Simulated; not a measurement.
# Charge states of O_i in Li₂O

An O interstitial, placed in a void with 8 neighbours (O_i) in Li₂O (Fm3̄m), in a supercell of 81 atoms, by PBEsol. Zero on the horizontal axis is the valence edge.

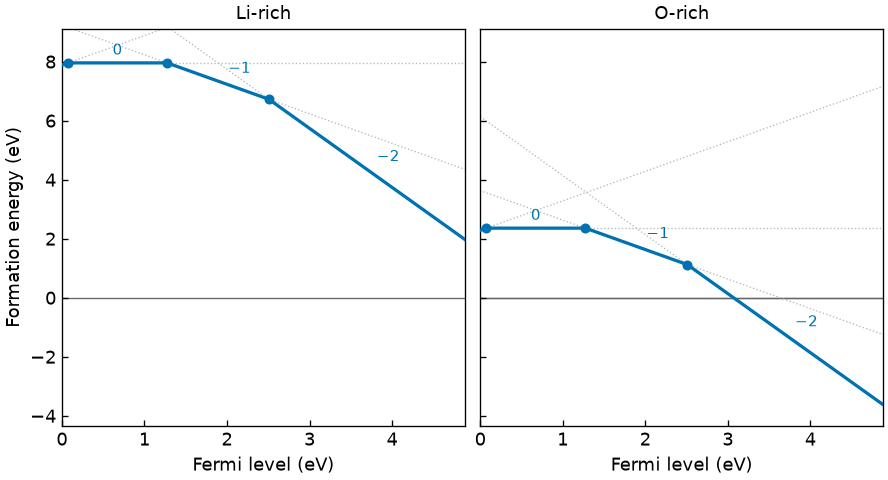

From the valence edge to the conduction edge the lowest charge state goes +1 → 0 → −1 → −2. The transition levels are ε(+1/0) = 0.08 eV, ε(0/−1) = 1.27 eV and ε(−1/−2) = 2.51 eV above the valence edge. ε(+1/0) lies so close to a band edge that a cell of 81 atoms can't tell it from a shallow level. Going from Li-rich to O-rich conditions lowers all formation energies by 5.60 eV and leaves the transition levels where they are. Dotted lines continue the other charge states. Under O-rich conditions the energy falls below zero for some positions of the Fermi level, where the crystal would take up the defect by itself. Each limit is set by that element alone; where another compound of these elements is stable, the true range is narrower. Charge states from +1 to −2 were run. Only this site was run; in some charge states another one may be lower. Charged states carry corrections for the periodic images and the potential's zero, of up to 1.11 eV. PBEsol gives a gap of 4.88 eV, probably less than the measured one, and it can misplace deep levels by an eV or more.

Unless a measurement is named, the values are calculated.

Wall times in the study that this comes from, which may hold more runs than are used here, all on 4 threads of Arm Neoverse V2, shared host:

| run | level | formula | atoms | charge | k-mesh | cutoff | runs | wall time |
| --- | --- | --- | --- | --- | --- | --- | --- | --- |
| relaxation of atoms | PBEsol | Li27O14 | 82 | -2 to 0 | 1×1×1 | 420 eV | 2 | 29 to 56 s each |
| relaxation of atoms | PBEsol, spin-polarised | Li27O14 | 82 | -2 to +1 | 1×1×1 | 420 eV | 4 | 1.8 to 2.9 min each |
| relaxation of atoms and bands | PBEsol | Li2O | 3 | 0 | 3×3×3 | 420 eV | 1 | 0.82 s |
| SCF, from a saved state | PBEsol | Li27O14 | 82 | -2 to 0 | 2×2×2 | 420 eV | 6 | 49 to 73 s each |
| SCF and fields at the nuclei, from a saved state | PBEsol, spin-polarised | Li27O14 | 82 | -2 to +1 | 2×2×2 | 420 eV | 4 | 1.8 to 2.1 min each |
| SCF and bands | PBEsol | Li2O | 3 | 0 | 6×6×6 | 420 eV | 1 | 0.83 s |
| place-levels (post-processing) | PBEsol | Li27O14 | 82 | 0 | – | – | 1 | 0.65 s |

Each time is that of one step. Some steps read the files of earlier runs, which need not all be listed here.
